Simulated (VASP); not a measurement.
# Geometry relaxation of Y (part 1 of 3)

The run: geometry relaxation of Y (P6₃/mmc, 2 atoms in the cell). Method and program: Kohn-Sham DFT of a periodic cell, r2SCAN with rVV10, VASP PAW PBE potentials, recommended, no spin polarisation (VASP 6.6.1).

The structure derives from a Materials Project entry.

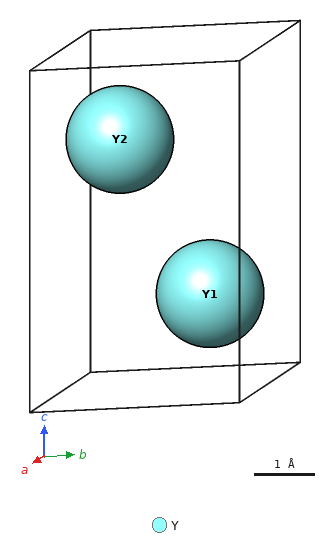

Fig. 1: The input geometry (spheres-only view of the cell of the calculation, seen slightly off an axis; atoms are numbered from 1 in the order of the input).

INCAR
```
PREC     = Accurate       # precision mode
ENCUT    = 600            # plane-wave cutoff, eV
EDIFF    = 1E-7           # SCF threshold, eV
ISMEAR   = 0              # smearing method
SIGMA    = 0.1            # smearing width, eV
LREAL    = False          # projectors in reciprocal space
LASPH    = True           # aspherical terms in the spheres
NELM     = 80             # most SCF steps
ALGO     = Normal         # electronic algorithm
ISIF     = 3              # what is computed and relaxed
LWAVE    = False          # write WAVECAR
LCHARG   = False          # write CHGCAR
METAGGA  = R2SCAN         # meta-GGA
LMIXTAU  = True         
LUSE_VDW = True         
IVDW_NL  = 2            
BPARAM   = 11.95        
CPARAM   = 0.0093       
IBRION   = 2              # ionic algorithm
NSW      = 90             # ionic steps
EDIFFG   = -0.005         # ionic threshold
```

KPOINTS
```
regular mesh
0
Gamma
  15 15 8
```

POSCAR
```
Y
1.0
    3.6425693900      0.0000000000      0.0000000000
   -1.8212847000      3.1545576300      0.0000000000
    0.0000000000      0.0000000000      5.8791583500
Y
2
Direct
    0.3333333300      0.6666666700      0.2500000000
    0.6666666700      0.3333333300      0.7500000000
```

Command:
```bash
cat potpaw_PBE.64/Y_sv/POTCAR > POTCAR
mpirun -np 1 vasp_std > vasp.out
```

OSZICAR
```
N       E                     dE             d eps       ncg     rms          rms(c)
DAV:   1     0.656512614276E+02    0.65651E+02   -0.12823E+04  4050   0.158E+03
DAV:   2    -0.379250452070E+02   -0.10358E+03   -0.10263E+03  5037   0.317E+02
DAV:   3    -0.472302511664E+02   -0.93052E+01   -0.92122E+01  7878   0.529E+01
DAV:   4    -0.474811244182E+02   -0.25087E+00   -0.25079E+00  4484   0.101E+01
DAV:   5    -0.474908872215E+02   -0.97628E-02   -0.97626E-02  6014   0.138E+00    0.309E+01
DAV:   6    -0.419513743637E+02    0.55395E+01   -0.94741E+00  4995   0.153E+01    0.217E+01
DAV:   7    -0.397343575783E+02    0.22170E+01   -0.50202E+00  7008   0.126E+01    0.349E+00
DAV:   8    -0.389483391366E+02    0.78602E+00   -0.24614E+00  6909   0.114E+01    0.525E+00
DAV:   9    -0.395540993256E+02   -0.60576E+00   -0.15457E+00  4050   0.106E+01    0.593E+00
DAV:  10    -0.400158056247E+02   -0.46171E+00   -0.24655E-01  5364   0.549E+00    0.667E-01
DAV:  11    -0.400568378451E+02   -0.41032E-01   -0.13056E-01  4711   0.310E+00    0.892E-01
DAV:  12    -0.400580075570E+02   -0.11697E-02   -0.35581E-02  4050   0.248E+00    0.421E-01
DAV:  13    -0.400710101539E+02   -0.13003E-01   -0.13445E-02  4302   0.120E+00    0.341E-01
DAV:  14    -0.400645184089E+02    0.64917E-02   -0.62241E-03  4064   0.776E-01    0.275E-01
DAV:  15    -0.400696185942E+02   -0.51002E-02   -0.26978E-03  4337   0.486E-01    0.221E-01
DAV:  16    -0.400711154131E+02   -0.14968E-02   -0.73575E-04  4421   0.353E-01    0.166E-01
DAV:  17    -0.400710988287E+02    0.16584E-04   -0.89679E-05  4704   0.951E-02    0.714E-02
DAV:  18    -0.400711383043E+02   -0.39476E-04   -0.14028E-04  5680   0.105E-01    0.527E-02
DAV:  19    -0.400710721776E+02    0.66127E-04   -0.28065E-05  5139   0.553E-02    0.125E-02
DAV:  20    -0.400710846606E+02   -0.12483E-04   -0.69854E-06  5774   0.257E-02    0.182E-02
DAV:  21    -0.400710665118E+02    0.18149E-04   -0.20256E-06  6355   0.142E-02    0.168E-02
DAV:  22    -0.400710840745E+02   -0.17563E-04   -0.19269E-06  6404   0.148E-02    0.971E-03
DAV:  23    -0.400710749246E+02    0.91499E-05   -0.46228E-07  3569   0.720E-03    0.302E-03
DAV:  24    -0.400710747582E+02    0.16639E-06   -0.44890E-08  2291   0.241E-03    0.152E-03
DAV:  25    -0.400710744261E+02    0.33215E-06   -0.24636E-08  2214   0.157E-03    0.524E-04
DAV:  26    -0.400710738653E+02    0.56075E-06   -0.64410E-09  2193   0.854E-04    0.171E-04
DAV:  27    -0.400710741106E+02   -0.24532E-06   -0.16355E-09  2193   0.354E-04    0.180E-04
DAV:  28    -0.400710740561E+02    0.54550E-07   -0.76620E-10  2172   0.230E-04
   1 F= -.40071074E+02 E0= -.40060684E+02  d E =-.400711E+02
       N       E                     dE             d eps       ncg     rms          rms(c)
DAV:   1    -0.401682503788E+02   -0.97176E-01   -0.38372E+00  4162   0.160E+01    0.186E+00
DAV:   2    -0.401048230906E+02    0.63427E-01   -0.27119E-01  4716   0.374E+00    0.120E+00
DAV:   3    -0.400847832542E+02    0.20040E-01   -0.11258E-01  6301   0.246E+00    0.634E-01
DAV:   4    -0.400838314441E+02    0.95181E-03   -0.20136E-02  4663   0.132E+00    0.448E-01
DAV:   5    -0.400744012353E+02    0.94302E-02   -0.44624E-02  4143   0.205E+00    0.461E-01
DAV:   6    -0.400838082223E+02   -0.94070E-02   -0.93609E-03  4449   0.807E-01    0.291E-01
DAV:   7    -0.400841621192E+02   -0.35390E-03   -0.27222E-04  5947   0.131E-01    0.289E-01
DAV:   8    -0.400844239993E+02   -0.26188E-03   -0.17826E-03  4950   0.397E-01    0.253E-01
DAV:   9    -0.400862640285E+02   -0.18400E-02   -0.16458E-03  4050   0.453E-01    0.118E-01
DAV:  10    -0.400861486796E+02    0.11535E-03   -0.15548E-04  4517   0.144E-01    0.593E-02
DAV:  11    -0.400861707048E+02   -0.22025E-04   -0.17573E-05  5089   0.299E-02    0.406E-02
DAV:  12    -0.400861598937E+02    0.10811E-04   -0.34449E-06  4582   0.202E-02    0.351E-02
DAV:  13    -0.400861924585E+02   -0.32565E-04   -0.12292E-05  4169   0.347E-02    0.167E-02
DAV:  14    -0.400861766823E+02    0.15776E-04   -0.24306E-06  4474   0.174E-02    0.813E-03
DAV:  15    -0.400861795016E+02   -0.28193E-05   -0.30799E-07  4132   0.523E-03    0.540E-03
DAV:  16    -0.400861775897E+02    0.19119E-05   -0.41662E-07  3857   0.637E-03    0.115E-03
DAV:  17    -0.400861797098E+02   -0.21201E-05   -0.49241E-08  2109   0.270E-03    0.135E-03
DAV:  18    -0.400861797980E+02   -0.88249E-07   -0.15981E-08  2067   0.130E-03
   2 F= -.40086180E+02 E0= -.40076990E+02  d E =-.151057E-01
       N       E                     dE             d eps       ncg     rms          rms(c)
DAV:   1    -0.400991862754E+02   -0.13007E-01   -0.54113E-01  4190   0.601E+00    0.704E-01
DAV:   2    -0.400902330524E+02    0.89532E-02   -0.40151E-02  4754   0.143E+00    0.452E-01
DAV:   3    -0.400874041866E+02    0.28289E-02   -0.17359E-02  6425   0.957E-01    0.230E-01
DAV:   4    -0.400871991362E+02    0.20505E-03   -0.28558E-03  4696   0.495E-01    0.172E-01
DAV:   5    -0.400864794241E+02    0.71971E-03   -0.60162E-03  4064   0.798E-01    0.153E-01
DAV:   6    -0.400874307594E+02   -0.95134E-03   -0.14546E-03  4211   0.365E-01    0.940E-02
DAV:   7    -0.400874731272E+02   -0.42368E-04   -0.58943E-05  5737   0.637E-02    0.971E-02
DAV:   8    -0.400875740488E+02   -0.10092E-03   -0.30983E-05  5897   0.486E-02    0.133E-01
DAV:   9    -0.400876370633E+02   -0.63015E-04   -0.53192E-04  4050   0.253E-01    0.234E-02
DAV:  10    -0.400876057512E+02    0.31312E-04   -0.74004E-05  6056   0.653E-02    0.235E-02
DAV:  11    -0.400876167876E+02   -0.11036E-04   -0.40676E-06  4360   0.201E-02    0.137E-02
DAV:  12    -0.400876008092E+02    0.15978E-04   -0.80497E-06  5725   0.258E-02    0.223E-02
DAV:  13    -0.400876165259E+02   -0.15717E-04   -0.68168E-06  5970   0.271E-02    0.257E-03
DAV:  14    -0.400876072540E+02    0.92719E-05   -0.11735E-06  4793   0.105E-02    0.288E-03
DAV:  15    -0.400876079732E+02   -0.71924E-06   -0.34849E-08  2123   0.186E-03    0.203E-03
DAV:  16    -0.400876072458E+02    0.72745E-06   -0.26657E-08  2025   0.179E-03    0.332E-04
DAV:  17    -0.400876079004E+02   -0.65459E-06   -0.96382E-09  2025   0.932E-04    0.714E-05
DAV:  18    -0.400876079676E+02   -0.67205E-07   -0.47315E-09  2025   0.625E-04
   3 F= -.40087608E+02 E0= -.40078787E+02  d E =-.165339E-01
       N       E                     dE             d eps       ncg     rms          rms(c)
DAV:   1    -0.400877088548E+02   -0.10095E-03   -0.43028E-03  4190   0.536E-01    0.627E-02
DAV:   2    -0.400876380855E+02    0.70769E-04   -0.32709E-04  4785   0.128E-01    0.407E-02
DAV:   3    -0.400876123562E+02    0.25729E-04   -0.13983E-04  6478   0.856E-02    0.203E-02
DAV:   4    -0.400876129514E+02   -0.59516E-06   -0.23047E-05  4688   0.443E-02    0.154E-02
DAV:   5    -0.400876110458E+02    0.19056E-05   -0.47432E-05  4064   0.725E-02    0.128E-02
DAV:   6    -0.400876170694E+02   -0.60237E-05   -0.12141E-05  4197   0.347E-02    0.799E-03
DAV:   7    -0.400876165190E+02    0.55047E-06   -0.34042E-07  4041   0.420E-03    0.920E-03
DAV:   8    -0.400876206659E+02   -0.41470E-05   -0.20695E-06  4050   0.160E-02    0.900E-03
DAV:   9    -0.400876171892E+02    0.34767E-05   -0.70080E-07  4132   0.995E-03    0.765E-03
DAV:  10    -0.400876200745E+02   -0.28853E-05   -0.13087E-07  2550   0.435E-03    0.765E-03
DAV:  11    -0.400876184083E+02    0.16662E-05   -0.27459E-08  2032   0.166E-03    0.799E-03
DAV:  12    -0.400876185736E+02   -0.16532E-06   -0.36977E-09  2025   0.540E-04    0.837E-03
DAV:  13    -0.400876184135E+02    0.16009E-06   -0.16763E-09  2025   0.426E-04    0.883E-03
DAV:  14    -0.400876183439E+02    0.69615E-07   -0.35044E-09  2025   0.531E-04
   4 F= -.40087618E+02 E0= -.40078827E+02  d E =-.165443E-01
       N       E                     dE             d eps       ncg     rms          rms(c)
DAV:   1    -0.401088775954E+02   -0.21259E-01   -0.68827E-01  4785   0.659E+00    0.977E-01
DAV:   2    -0.400920542422E+02    0.16823E-01   -0.54818E-02  4398   0.181E+00    0.505E-01
DAV:   3    -0.400883772763E+02    0.36770E-02   -0.43139E-02  6336   0.128E+00    0.361E-01
DAV:   4    -0.400881916433E+02    0.18563E-03   -0.30726E-03  5012   0.429E-01    0.246E-01
DAV:   5    -0.400889026708E+02   -0.71103E-03   -0.70434E-04  4288   0.265E-01    0.976E-02
DAV:   6    -0.400890482345E+02   -0.14556E-03   -0.80737E-04  4127   0.295E-01    0.250E-02
DAV:   7    -0.400890183345E+02    0.29900E-04   -0.75563E-04  5730   0.248E-01    0.368E-02
DAV:   8    -0.400889164097E+02    0.10192E-03   -0.10636E-04  4058   0.115E-01    0.197E-02
DAV:   9    -0.400889433820E+02   -0.26972E-04   -0.34240E-05  4078   0.672E-02    0.108E-02
DAV:  10    -0.400889448398E+02   -0.14578E-05   -0.41346E-06  4547   0.218E-02    0.369E-03
DAV:  11    -0.400889453258E+02   -0.48603E-06   -0.48870E-07  4748   0.568E-03    0.189E-03
DAV:  12    -0.400889459293E+02   -0.60344E-06   -0.20233E-07  3040   0.472E-03    0.141E-03
DAV:  13    -0.400889459294E+02   -0.15007E-09   -0.84208E-08  2095   0.371E-03
   5 F= -.40088946E+02 E0= -.40080119E+02  d E =-.132759E-02
       N       E                     dE             d eps       ncg     rms          rms(c)
DAV:   1    -0.400892784482E+02   -0.33252E-03   -0.10641E-02  4750   0.822E-01    0.120E-01
DAV:   2    -0.400890206903E+02    0.25776E-03   -0.82957E-04  4375   0.223E-01    0.624E-02
DAV:   3    -0.400889497754E+02    0.70915E-04   -0.64695E-04  6346   0.159E-01    0.446E-02
DAV:   4    -0.400889562424E+02   -0.64671E-05   -0.48910E-05  4989   0.541E-02    0.304E-02
DAV:   5    -0.400889629512E+02   -0.67088E-05   -0.10750E-05  4371   0.323E-02    0.118E-02
DAV:   6    -0.400889818118E+02   -0.18861E-04   -0.12355E-05  4141   0.369E-02    0.300E-03
DAV:   7    -0.400889699923E+02    0.11820E-04   -0.10582E-05  5756   0.297E-02    0.423E-03
DAV:   8    -0.400889727881E+02   -0.27958E-05   -0.14941E-06  4064   0.138E-02    0.274E-03
DAV:   9    -0.400889728770E+02   -0.88931E-07   -0.55266E-07  3630   0.863E-03
   6 F= -.40088973E+02 E0= -.40080153E+02  d E =-.135453E-02
```

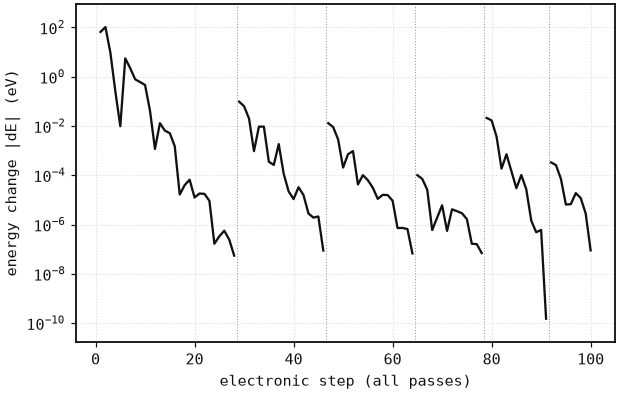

Fig. 2: Convergence of the self-consistent field: energy change |dE| against the electronic step. Each stretch between dotted lines is the SCF of one geometry step of a relaxation. The 6 ionic steps take 9 to 28 electronic steps each. The density is held fixed in the first few steps, and dE rises again when its update begins.

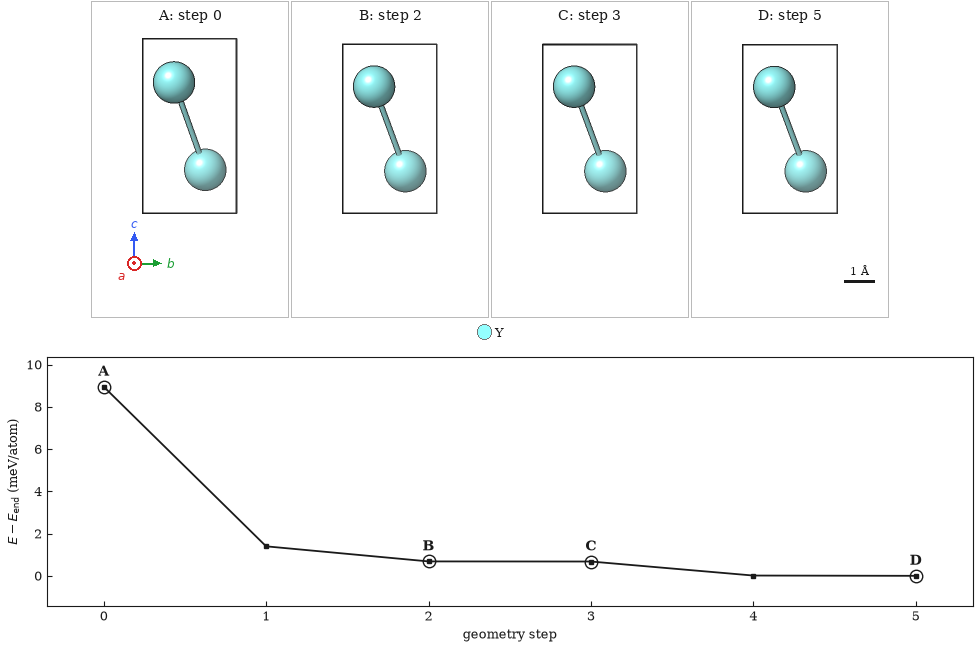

Fig. 3: Frames of the relaxation (ball-and-stick view of the cell of the calculation, along the a axis) above the curves, on which the letters mark them (steps are counted from 0).

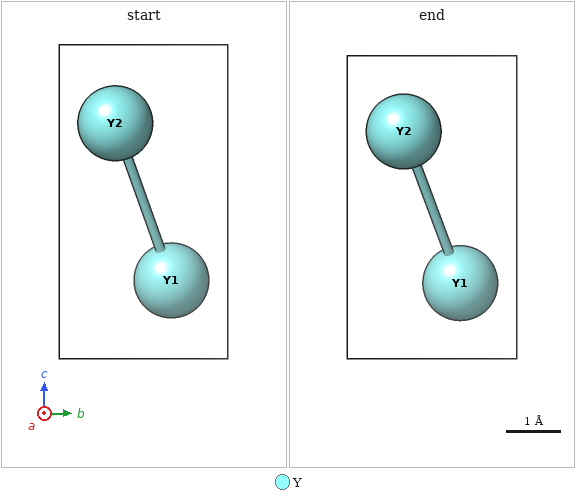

Fig. 4: Before (left) and after (right) the relaxation, at one scale (ball-and-stick view of the cell of the calculation, along the a axis). The atoms keep their places relative to the cell (all moves are under 0.005 Å). The drawn cell changes as follows: a = b 3.643 → 3.670 Å (+0.8 %), c 5.879 → 5.675 Å (−3.5 %); the volume changes by −2.0 %. Distances before and after: Y1–Y2 3.614 → 3.541 Å, Y1–Y1 3.643 → 3.670 Å. The space group stays P6_3/mmc (No. 194). After 5 geometry steps the energy has fallen by 8.9 meV per atom. All forces vanish by symmetry, so only the cell relaxes. (Atoms are counted from 1 in the order of the input.)

Parts of OUTCAR
```
PREC = Accurate
   ENCUT = 600
   EDIFF = 1E-7
   ISMEAR = 0
   LREAL = False
   LASPH = True
   NELM = 80
   ISIF = 3
   METAGGA = R2SCAN
   IVDW_NL = 2
   BPARAM = 11.95
   IBRION = 2
   NSW = 90
   EDIFFG = -0.005

 ion  position               nearest neighbor table
   1  0.333  0.667  0.250-   2 3.61   2 3.61   2 3.61   2 3.61   2 3.61   2 3.61
   2  0.667  0.333  0.750-   1 3.61   1 3.61   1 3.61   1 3.61   1 3.61   1 3.61

  LATTYP: Found a hexagonal cell.
 ALAT       =     3.6425693900
 C/A-ratio  =     1.6140140984

  Lattice vectors:

 A1 = (   3.6425693900,   0.0000000000,   0.0000000000)
 A2 = (  -1.8212847000,   3.1545576300,   0.0000000000)
 A3 = (   0.0000000000,   0.0000000000,   5.8791583500)

Analysis of symmetry for initial positions (statically):
=====================================================================
 Subroutine PRICEL returns:
 Original cell was already a primitive cell.

 Routine SETGRP: Setting up the symmetry group for a
 hexagonal supercell.

 Subroutine GETGRP returns: Found 24 space group operations
 (whereof 12 operations were pure point group operations)
 out of a pool of 24 trial point group operations.

The static configuration has the point symmetry D_3d.
 The point group associated with its full space group is D_6h.

Analysis of symmetry for dynamics (positions and initial velocities):
=====================================================================
 Subroutine PRICEL returns:
 Original cell was already a primitive cell.

 Routine SETGRP: Setting up the symmetry group for a
 hexagonal supercell.
```

Time and hardware: the VASP run behind this (2 atoms in its input) took 37 min of wall time on one MPI rank of Intel Xeon 6975P-C (Granite Rapids). The host was shared with other jobs.
